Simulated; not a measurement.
**RuNH3+ (quartet): PBE, r2SCAN, PBE0, B3LYP, wB97M-V, B2PLYP, RPA-PBE over vertical gaps between states, def2-SVP**

How well do these functionals follow the top wave-function level for RuNH3+ (quartet) over vertical gaps between states?

Program: an electronic-structure code, Gaussian basis. Level of theory: def2-SVP, all electrons in the functionals, frozen cores in the correlation of double hybrids and RPA. These are calculated values, not measurements.

Plan: PBE, r2SCAN, PBE0, B3LYP, wB97M-V, B2PLYP, RPA-PBE, at charge 1, quartet; charge 1, doublet; charge 1, sextet.

3 further runs of the same task are left out: 3 set aside as unsound or not needed.

## Step 1: The geometry

The geometry is a PBE0/def2-TZVP stationary point (not a proven minimum). No spin-orbit coupling is included. Elements past krypton take def2 core potentials.

5 atoms, charge 1, spin multiplicity 4.

Atoms are counted from 1 here; the program's logs count them from 0.

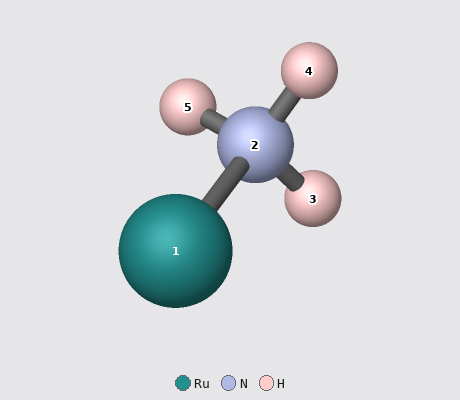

The geometry (ruthenium teal, nitrogen light blue, hydrogen pink); atoms are numbered from 1 in the order of the file.

No dispersion term is added; wB97M-V holds VV10 nonlocal correlation. B3LYP takes the VWN-RPA correlation.

The geometry shown and the zero of energy belong to the point charge 1, quartet. The yardstick, UCCSD(T), and other wave-function levels (R restricted, U unrestricted, valence and pair active spaces) come from earlier runs.

## Step 2: PBE, charge 1, quartet

in.yaml

```yaml
crystal:
  periodic: [false, false, false]
  atoms:
    - {symbol: Ru, position_ang: [-0.316339, 0.002336, 0.001902]}
    - {symbol: N, position_ang: [1.808461, -0.013354, -0.010872]}
    - {symbol: H, position_ang: [2.189570, -0.958031, -0.008188]}
    - {symbol: H, position_ang: [2.204892, 0.458995, 0.799927]}
    - {symbol: H, position_ang: [2.195022, 0.450378, -0.831353]}
basis:
  gaussian: {orbitals: def2-SVP}
total_charge: 1
magnetization: {spin_polarized: true, initial_magnetization: 3}
hamiltonian: {xc: {name: PBE}}
output: {orbitals: {seedname: orbitals}}
```

The run is started by

```
$ dft run in.yaml --threads 1 --pin off --events-out ev --progress --plain --max-ram 4096MiB --backend cpu
```

Log:

```text
Functional definition: PBE
  name "PBE"
  cite "Perdew, Burke & Ernzerhof, Phys. Rev. Lett. 77, 3865 (1996) doi:10.1103/PhysRevLett.77.3865"
  parent pbe
  parameter kappa = 0.804
  parameter beta = 0.06672455060314922
  exchange = pbe_x(kappa = kappa, mu = beta*pi^2/3)
  correlation = pbe_c(beta = beta)
645 factors; their error is unknown
mean field evaluation 1: about -4092.8723 eV, gradient 6.3e1 eV
mean field evaluation 2: about -4044.1108 eV, gradient 1.1e2 eV
mean field evaluation 4: about -4109.9464 eV, gradient 6.5e0 eV
mean field evaluation 8: about -4110.1270 eV, gradient 1.2e-1 eV
mean field evaluation 16: about -4110.0978 eV, gradient 2.3e-3 eV
mean field evaluation 32: about -4109.3217 eV, gradient 6.3e0 eV
mean field evaluation 64: about -4110.0021 eV, gradient 2.7e0 eV
mean field evaluation 96: about -4109.8926 eV, gradient 4.9e-1 eV
mean field evaluation 128: about -4109.2000 eV, gradient 7.1e0 eV
mean field -4110.09784340 eV, -151.0433098207 hartree, gradient 7.1e-6 eV, S^2 3.753644; 12 other end points of the search recorded, 0 dependent functions left out
reference -4110.09789008 eV, -151.0433115361 hartree; 14, 11 occupied and 46, 49 virtual orbitals, 645 factors
Total energy: -4110.09789008 eV, -151.0433115361 hartree
```

It took 16 s on 1 thread of AMD EPYC 7R13, shared host.

From the report: ⟨S²⟩ of the determinant 3.754 (pure quartet: 3.75).

## Step 3: PBE, charge 1, doublet

in.yaml, as its differences from that of step 2:

```diff
@@ -11,3 +11,3 @@
 total_charge: 1
-magnetization: {spin_polarized: true, initial_magnetization: 3}
+magnetization: {spin_polarized: true, initial_magnetization: 1}
 hamiltonian: {xc: {name: PBE}}
```

The command is unchanged.

Log (excerpt; [...] marks lines left out):

```text
Functional definition: PBE
  name "PBE"
  cite "Perdew, Burke & Ernzerhof, Phys. Rev. Lett. 77, 3865 (1996) doi:10.1103/PhysRevLett.77.3865"
  parent pbe
[...]
645 factors; their error is unknown
[...]
mean field -4109.48047302 eV, -151.0206218777 hartree, gradient 2.9e-6 eV, S^2 1.665936; 14 other end points of the search recorded, 0 dependent functions left out
reference -4109.48051500 eV, -151.0206234203 hartree; 13, 12 occupied and 47, 48 virtual orbitals, 645 factors
Total energy: -4109.48051500 eV, -151.0206234203 hartree
```

It took 33 s on 1 thread of AMD EPYC 7R13, shared host.

From the report: ⟨S²⟩ of the determinant 1.666 (pure doublet: 0.75). The determinant is far from a pure spin state, so its energy mixes those of several spin states (harmless only where they are near-degenerate, as at dissociation).

From charge 1, quartet: +59.6 kJ/mol.

## Step 4: PBE, charge 1, sextet

in.yaml, as its differences from that of step 3:

```diff
@@ -11,3 +11,3 @@
 total_charge: 1
-magnetization: {spin_polarized: true, initial_magnetization: 1}
+magnetization: {spin_polarized: true, initial_magnetization: 5}
 hamiltonian: {xc: {name: PBE}}
```

Same command.

Log (excerpt; [...] marks lines left out):

```text
Functional definition: PBE
  name "PBE"
  cite "Perdew, Burke & Ernzerhof, Phys. Rev. Lett. 77, 3865 (1996) doi:10.1103/PhysRevLett.77.3865"
  parent pbe
[...]
645 factors; their error is unknown
[...]
mean field -4108.41862692 eV, -150.9815997530 hartree, gradient 4.1e-6 eV, S^2 8.750938; 10 other end points of the search recorded, 0 dependent functions left out
reference -4108.41867010 eV, -150.9816013401 hartree; 15, 10 occupied and 45, 50 virtual orbitals, 645 factors
Total energy: -4108.41867010 eV, -150.9816013401 hartree
```

Run time: 22 s. Hardware: 1 thread of AMD EPYC 7R13, shared host.

From the report: ⟨S²⟩ of the determinant 8.751 (pure sextet: 8.75).

From charge 1, quartet: +162.0 kJ/mol.

## Step 5: r2SCAN, charge 1, quartet

in.yaml, as its differences from that of step 4:

```diff
@@ -11,4 +11,4 @@
 total_charge: 1
-magnetization: {spin_polarized: true, initial_magnetization: 5}
-hamiltonian: {xc: {name: PBE}}
-output: {orbitals: {seedname: orbitals}}
+magnetization: {spin_polarized: true, initial_magnetization: 3}
+hamiltonian: {xc: {name: r2SCAN}}
+output: {forces: true}
```

The command is unchanged.

Log (excerpt; [...] marks lines left out):

```text
Functional definition: r2SCAN
  name "r2SCAN"
  cite "Furness, Kaplan, Ning, Perdew & Sun, J. Phys. Chem. Lett. 11, 8208 (2020) doi:10.1021/acs.jpclett.0c02405"
  cite "Furness, Kaplan, Ning, Perdew & Sun, J. Phys. Chem. Lett. 11, 9248 (2020) doi:10.1021/acs.jpclett.0c03077"
  parent r2scan
[...]
645 factors; their error is unknown
[...]
mean field -4111.70476814 eV, -151.1023632156 hartree, gradient 4.7e-8 eV, S^2 3.755967; 16 other end points of the search recorded, 0 dependent functions left out
[...]
reference -4111.70478476 eV, -151.1023638264 hartree; 14, 11 occupied and 46, 49 virtual orbitals, 645 factors
Total energy: -4111.70478476 eV, -151.1023638264 hartree
Atom 0 at    -0.316339     0.002336     0.001902 Å, force     0.071437    -0.000559    -0.000429 eV/Å
Atom 1 at     1.808461    -0.013354    -0.010872 Å, force    -0.571356     0.004265     0.003435 eV/Å
Atom 2 at     2.189570    -0.958031    -0.008188 Å, force     0.164220    -0.324363     0.000720 eV/Å
Atom 3 at     2.204892     0.458995     0.799927 Å, force     0.169543     0.161808     0.278025 eV/Å
Atom 4 at     2.195022     0.450378    -0.831353 Å, force     0.166156     0.158851    -0.281750 eV/Å
Dipole moment:     0.569330    -0.004207    -0.003423 e Å
```

Wall time 48 s (1 thread of AMD EPYC 7R13, shared host).

From the report: ⟨S²⟩ of the determinant 3.756 (pure quartet: 3.75).

## Step 6: r2SCAN, charge 1, doublet

in.yaml, as its differences from that of step 5:

```diff
@@ -11,4 +11,3 @@
 total_charge: 1
-magnetization: {spin_polarized: true, initial_magnetization: 3}
+magnetization: {spin_polarized: true, initial_magnetization: 1}
 hamiltonian: {xc: {name: r2SCAN}}
-output: {forces: true}
```

Same command.

Log (excerpt; [...] marks lines left out):

```text
Functional definition: r2SCAN
  name "r2SCAN"
  cite "Furness, Kaplan, Ning, Perdew & Sun, J. Phys. Chem. Lett. 11, 8208 (2020) doi:10.1021/acs.jpclett.0c02405"
  cite "Furness, Kaplan, Ning, Perdew & Sun, J. Phys. Chem. Lett. 11, 9248 (2020) doi:10.1021/acs.jpclett.0c03077"
  parent r2scan
[...]
645 factors; their error is unknown
[...]
mean field -4110.97529995 eV, -151.0755557539 hartree, gradient 2.2e-6 eV, S^2 1.703144; 18 other end points of the search recorded, 0 dependent functions left out
reference -4110.97531571 eV, -151.0755563333 hartree; 13, 12 occupied and 47, 48 virtual orbitals, 645 factors
Total energy: -4110.97531571 eV, -151.0755563333 hartree
```

Run time: 74 s. Hardware: 1 thread of AMD EPYC 7R13, shared host.

From the report: ⟨S²⟩ of the determinant 1.703 (pure doublet: 0.75). The determinant is far from a pure spin state, so its energy mixes those of several spin states (harmless only where they are near-degenerate, as at dissociation).

From charge 1, quartet: +70.4 kJ/mol.

## Step 7: r2SCAN, charge 1, sextet

in.yaml, as its differences from that of step 6:

```diff
@@ -11,3 +11,4 @@
 total_charge: 1
-magnetization: {spin_polarized: true, initial_magnetization: 1}
+magnetization: {spin_polarized: true, initial_magnetization: 5}
 hamiltonian: {xc: {name: r2SCAN}}
+output: {forces: true}
```

Launched as before.

Log (excerpt; [...] marks lines left out):

```text
Functional definition: r2SCAN
  name "r2SCAN"
  cite "Furness, Kaplan, Ning, Perdew & Sun, J. Phys. Chem. Lett. 11, 8208 (2020) doi:10.1021/acs.jpclett.0c02405"
  cite "Furness, Kaplan, Ning, Perdew & Sun, J. Phys. Chem. Lett. 11, 9248 (2020) doi:10.1021/acs.jpclett.0c03077"
  parent r2scan
[...]
645 factors; their error is unknown
[...]
mean field -4110.37046352 eV, -151.0533284250 hartree, gradient 8.1e-7 eV, S^2 8.751577; 11 other end points of the search recorded, 0 dependent functions left out
[...]
reference -4110.37048121 eV, -151.0533290752 hartree; 15, 10 occupied and 45, 50 virtual orbitals, 645 factors
Total energy: -4110.37048121 eV, -151.0533290752 hartree
Atom 0 at    -0.316339     0.002336     0.001902 Å, force    -1.914526     0.019262     0.011483 eV/Å
Atom 1 at     1.808461    -0.013354    -0.010872 Å, force     1.070138    -0.007665    -0.006435 eV/Å
Atom 2 at     2.189570    -0.958031    -0.008188 Å, force     0.287459    -0.436814     0.000568 eV/Å
Atom 3 at     2.204892     0.458995     0.799927 Å, force     0.280749     0.214603     0.374683 eV/Å
Atom 4 at     2.195022     0.450378    -0.831353 Å, force     0.276180     0.210615    -0.380299 eV/Å
Dipole moment:     1.035882    -0.009347    -0.006218 e Å
```

Wall time 77 s (1 thread of AMD EPYC 7R13, shared host).

From the report: ⟨S²⟩ of the determinant 8.752 (pure sextet: 8.75).

From charge 1, quartet: +128.7 kJ/mol.

## Step 8: PBE0, charge 1, quartet

in.yaml, as its differences from that of step 7:

```diff
@@ -11,4 +11,4 @@
 total_charge: 1
-magnetization: {spin_polarized: true, initial_magnetization: 5}
-hamiltonian: {xc: {name: r2SCAN}}
-output: {forces: true}
+magnetization: {spin_polarized: true, initial_magnetization: 3}
+hamiltonian: {xc: {name: PBE0}}
+output: {forces: true, orbitals: {seedname: orbitals}}
```

The command is unchanged.

Log (excerpt; [...] marks lines left out):

```text
Functional definition: PBE0
  name "PBE0"
  cite "Adamo & Barone, J. Chem. Phys. 110, 6158 (1999) doi:10.1063/1.478522"
  cite "Perdew, Burke & Ernzerhof, Phys. Rev. Lett. 77, 3865 (1996) doi:10.1103/PhysRevLett.77.3865"
  parent pbe
[...]
634 factors; integrals over basis functions are off by at most 9.6e-4 eV
[...]
mean field -4109.70508192 eV, -151.0288761022 hartree, gradient 3.4e-8 eV, S^2 3.754671; 4 other end points of the search recorded, 0 dependent functions left out
[...]
reference -4109.70511579 eV, -151.0288773470 hartree; 14, 11 occupied and 46, 49 virtual orbitals, 634 factors
Total energy: -4109.70511579 eV, -151.0288773470 hartree
Atom 0 at    -0.316339     0.002336     0.001902 Å, force    -0.128516     0.000952     0.000773 eV/Å
Atom 1 at     1.808461    -0.013354    -0.010872 Å, force    -0.335628     0.002476     0.002018 eV/Å
Atom 2 at     2.189570    -0.958031    -0.008188 Å, force     0.152918    -0.246244     0.000375 eV/Å
Atom 3 at     2.204892     0.458995     0.799927 Å, force     0.156898     0.122529     0.210684 eV/Å
Atom 4 at     2.195022     0.450378    -0.831353 Å, force     0.154329     0.120287    -0.213850 eV/Å
Dipole moment:     0.537153    -0.003966    -0.003229 e Å
```

Run time: 8 s. Hardware: 1 thread of AMD EPYC 7R13, shared host.

From the report: ⟨S²⟩ of the determinant 3.755 (pure quartet: 3.75).

## Step 9: PBE0, charge 1, doublet

in.yaml, as its differences from that of step 8:

```diff
@@ -11,4 +11,4 @@
 total_charge: 1
-magnetization: {spin_polarized: true, initial_magnetization: 3}
+magnetization: {spin_polarized: true, initial_magnetization: 1}
 hamiltonian: {xc: {name: PBE0}}
-output: {forces: true, orbitals: {seedname: orbitals}}
+output: {orbitals: {seedname: orbitals}}
```

Launched as before.

Log (excerpt; [...] marks lines left out):

```text
Functional definition: PBE0
  name "PBE0"
  cite "Adamo & Barone, J. Chem. Phys. 110, 6158 (1999) doi:10.1063/1.478522"
  cite "Perdew, Burke & Ernzerhof, Phys. Rev. Lett. 77, 3865 (1996) doi:10.1103/PhysRevLett.77.3865"
  parent pbe
[...]
634 factors; integrals over basis functions are off by at most 9.6e-4 eV
[...]
mean field -4108.99621965 eV, -151.0028258945 hartree, gradient 2.8e-6 eV, S^2 1.664122; 9 other end points of the search recorded, 0 dependent functions left out
reference -4108.99625000 eV, -151.0028270098 hartree; 13, 12 occupied and 47, 48 virtual orbitals, 634 factors
Total energy: -4108.99625000 eV, -151.0028270098 hartree
```

Wall time 25 s (1 thread of AMD EPYC 7R13, shared host).

From the report: ⟨S²⟩ of the determinant 1.664 (pure doublet: 0.75). The determinant is far from a pure spin state, so its energy mixes those of several spin states (harmless only where they are near-degenerate, as at dissociation).

From charge 1, quartet: +68.4 kJ/mol.

## Step 10: PBE0, charge 1, sextet

in.yaml, as its differences from that of step 9:

```diff
@@ -11,4 +11,4 @@
 total_charge: 1
-magnetization: {spin_polarized: true, initial_magnetization: 1}
+magnetization: {spin_polarized: true, initial_magnetization: 5}
 hamiltonian: {xc: {name: PBE0}}
-output: {orbitals: {seedname: orbitals}}
+output: {forces: true, orbitals: {seedname: orbitals}}
```

Same command.

Log (excerpt; [...] marks lines left out):

```text
Functional definition: PBE0
  name "PBE0"
  cite "Adamo & Barone, J. Chem. Phys. 110, 6158 (1999) doi:10.1063/1.478522"
  cite "Perdew, Burke & Ernzerhof, Phys. Rev. Lett. 77, 3865 (1996) doi:10.1103/PhysRevLett.77.3865"
  parent pbe
[...]
634 factors; integrals over basis functions are off by at most 9.6e-4 eV
[...]
mean field -4108.11795663 eV, -150.9705503239 hartree, gradient 3.7e-7 eV, S^2 8.751257; 5 other end points of the search recorded, 0 dependent functions left out
[...]
reference -4108.11798853 eV, -150.9705514960 hartree; 15, 10 occupied and 45, 50 virtual orbitals, 634 factors
Total energy: -4108.11798853 eV, -150.9705514960 hartree
Atom 0 at    -0.316339     0.002336     0.001902 Å, force    -1.932622     0.009957     0.011642 eV/Å
Atom 1 at     1.808461    -0.013354    -0.010872 Å, force     1.163792    -0.008517    -0.006997 eV/Å
Atom 2 at     2.189570    -0.958031    -0.008188 Å, force     0.245844    -0.378604     0.000512 eV/Å
Atom 3 at     2.204892     0.458995     0.799927 Å, force     0.263460     0.190300     0.322601 eV/Å
Atom 4 at     2.195022     0.450378    -0.831353 Å, force     0.259526     0.186864    -0.327758 eV/Å
Dipole moment:     1.020644    -0.005723    -0.006146 e Å
```

Run time: 44 s. Hardware: 1 thread of AMD EPYC 7R13, shared host.

From the report: ⟨S²⟩ of the determinant 8.751 (pure sextet: 8.75).

From charge 1, quartet: +153.1 kJ/mol.

## Step 11: B3LYP, charge 1, quartet

in.yaml, as its differences from that of step 10:

```diff
@@ -11,4 +11,3 @@
 total_charge: 1
-magnetization: {spin_polarized: true, initial_magnetization: 5}
-hamiltonian: {xc: {name: PBE0}}
-output: {forces: true, orbitals: {seedname: orbitals}}
+magnetization: {spin_polarized: true, initial_magnetization: 3}
+hamiltonian: {xc: {name: B3LYP}}
```

Launched as before.

Log (excerpt; [...] marks lines left out):

```text
Functional definition: B3LYP
  name "B3LYP"
  cite "Stephens, Devlin, Chabalowski & Frisch, J. Phys. Chem. 98, 11623 (1994) doi:10.1021/j100096a001"
  cite "Becke, Phys. Rev. A 38, 3098 (1988) doi:10.1103/PhysRevA.38.3098"
  cite "Lee, Yang & Parr, Phys. Rev. B 37, 785 (1988) doi:10.1103/PhysRevB.37.785"
  cite "Vosko, Wilk & Nusair, Can. J. Phys. 58, 1200 (1980) doi:10.1139/p80-159"
[...]
634 factors; integrals over basis functions are off by at most 9.6e-4 eV
[...]
mean field -4112.64289709 eV, -151.1368388185 hartree, gradient 7.4e-6 eV, S^2 3.754226; 5 other end points of the search recorded, 0 dependent functions left out
reference -4112.64310894 eV, -151.1368466038 hartree; 14, 11 occupied and 46, 49 virtual orbitals, 634 factors
Total energy: -4112.64310894 eV, -151.1368466038 hartree
```

It took 7.5 s on 1 thread of AMD EPYC 7R13, shared host.

From the report: ⟨S²⟩ of the determinant 3.754 (pure quartet: 3.75).

## Step 12: B3LYP, charge 1, doublet

in.yaml, as its differences from that of step 11:

```diff
@@ -11,3 +11,3 @@
 total_charge: 1
-magnetization: {spin_polarized: true, initial_magnetization: 3}
+magnetization: {spin_polarized: true, initial_magnetization: 1}
 hamiltonian: {xc: {name: B3LYP}}
```

Launched as before.

Log (excerpt; [...] marks lines left out):

```text
Functional definition: B3LYP
  name "B3LYP"
  cite "Stephens, Devlin, Chabalowski & Frisch, J. Phys. Chem. 98, 11623 (1994) doi:10.1021/j100096a001"
  cite "Becke, Phys. Rev. A 38, 3098 (1988) doi:10.1103/PhysRevA.38.3098"
  cite "Lee, Yang & Parr, Phys. Rev. B 37, 785 (1988) doi:10.1103/PhysRevB.37.785"
  cite "Vosko, Wilk & Nusair, Can. J. Phys. 58, 1200 (1980) doi:10.1139/p80-159"
[...]
634 factors; integrals over basis functions are off by at most 9.6e-4 eV
[...]
mean field -4112.01689669 eV, -151.1138337283 hartree, gradient 2.1e-6 eV, S^2 1.646813; 13 other end points of the search recorded, 0 dependent functions left out
reference -4112.01710505 eV, -151.1138413854 hartree; 13, 12 occupied and 47, 48 virtual orbitals, 634 factors
Total energy: -4112.01710505 eV, -151.1138413854 hartree
```

Run time: 34 s. Hardware: 1 thread of AMD EPYC 7R13, shared host.

From the report: ⟨S²⟩ of the determinant 1.647 (pure doublet: 0.75). The determinant is far from a pure spin state, so its energy mixes those of several spin states (harmless only where they are near-degenerate, as at dissociation).

From charge 1, quartet: +60.4 kJ/mol.

## Step 13: B3LYP, charge 1, sextet

in.yaml, as its differences from that of step 12:

```diff
@@ -11,3 +11,3 @@
 total_charge: 1
-magnetization: {spin_polarized: true, initial_magnetization: 1}
+magnetization: {spin_polarized: true, initial_magnetization: 5}
 hamiltonian: {xc: {name: B3LYP}}
```

Same command.

Log (excerpt; [...] marks lines left out):

```text
Functional definition: B3LYP
  name "B3LYP"
  cite "Stephens, Devlin, Chabalowski & Frisch, J. Phys. Chem. 98, 11623 (1994) doi:10.1021/j100096a001"
  cite "Becke, Phys. Rev. A 38, 3098 (1988) doi:10.1103/PhysRevA.38.3098"
  cite "Lee, Yang & Parr, Phys. Rev. B 37, 785 (1988) doi:10.1103/PhysRevB.37.785"
  cite "Vosko, Wilk & Nusair, Can. J. Phys. 58, 1200 (1980) doi:10.1139/p80-159"
[...]
634 factors; integrals over basis functions are off by at most 9.6e-4 eV
[...]
mean field -4110.89003959 eV, -151.0724224936 hartree, gradient 2.2e-6 eV, S^2 8.751400; 20 other end points of the search recorded, 0 dependent functions left out
reference -4110.89023821 eV, -151.0724297929 hartree; 15, 10 occupied and 45, 50 virtual orbitals, 634 factors
Total energy: -4110.89023821 eV, -151.0724297929 hartree
```

It took 33 s on 1 thread of AMD EPYC 7R13, shared host.

From the report: ⟨S²⟩ of the determinant 8.751 (pure sextet: 8.75).

From charge 1, quartet: +169.1 kJ/mol.

## Step 14: wB97M-V, charge 1, quartet

in.yaml, as its differences from that of step 13:

```diff
@@ -11,3 +11,4 @@
 total_charge: 1
-magnetization: {spin_polarized: true, initial_magnetization: 5}
-hamiltonian: {xc: {name: B3LYP}}
+magnetization: {spin_polarized: true, initial_magnetization: 3}
+hamiltonian: {xc: {name: wB97M-V}}
+output: {forces: true, orbitals: {seedname: orbitals}}
```

The command is unchanged.

Log (excerpt; [...] marks lines left out):

```text
Functional definition: wB97M-V
  name "wB97M-V"
  cite "Mardirossian & Head-Gordon, J. Chem. Phys. 144, 214110 (2016) doi:10.1063/1.4952647"
  cite "Becke, J. Chem. Phys. 107, 8554 (1997) doi:10.1063/1.475007"
  cite "Vydrov & Van Voorhis, J. Chem. Phys. 133, 244103 (2010) doi:10.1063/1.3521275"
  # Of w^i u^j: cxij and so on, Table III.
[...]
  gx(w, u) = 1 - cx + cx01*u + cx10*w
  gss(w, u) = css00 + css04*u^4 + css10*w + css20*w^2 + css43*w^4*u^3
  gos(w, u) = cos00 + cos10*w + (cos20 + cos21*u)*w^2 + (cos60 + cos61*u)*w^6
[...]
      + integral(e_c_pw_mod_opposite_spin*gos(b97_w_opposite, b97_u_opposite)) + vv10(b, c)
634 factors; integrals over basis functions are off by at most 9.6e-4 eV
171 factors; integrals over basis functions are off by at most 1.5e-5 eV
[...]
mean field -4108.60948438 eV, -150.9886136355 hartree, gradient 2.4e-8 eV, S^2 3.754214; 5 other end points of the search recorded, 0 dependent functions left out
[...]
reference -4108.60953608 eV, -150.9886155354 hartree; 14, 11 occupied and 46, 49 virtual orbitals, 634 factors
Total energy: -4108.60953608 eV, -150.9886155354 hartree
Atom 0 at    -0.316339     0.002336     0.001902 Å, force    -0.470659     0.003492     0.002829 eV/Å
Atom 1 at     1.808461    -0.013354    -0.010872 Å, force    -0.106142     0.000844     0.000638 eV/Å
Atom 2 at     2.189570    -0.958031    -0.008188 Å, force     0.190622    -0.231409     0.000069 eV/Å
Atom 3 at     2.204892     0.458995     0.799927 Å, force     0.194294     0.114588     0.197368 eV/Å
Atom 4 at     2.195022     0.450378    -0.831353 Å, force     0.191884     0.112485    -0.200904 eV/Å
Dipole moment:     0.499747    -0.003690    -0.003004 e Å
```

Run time: 48 s. Hardware: 1 thread of AMD EPYC 7R13, shared host; peak memory 0.31 GiB.

From the report: ⟨S²⟩ of the determinant 3.754 (pure quartet: 3.75).

(Continued in part 2 of 2.)
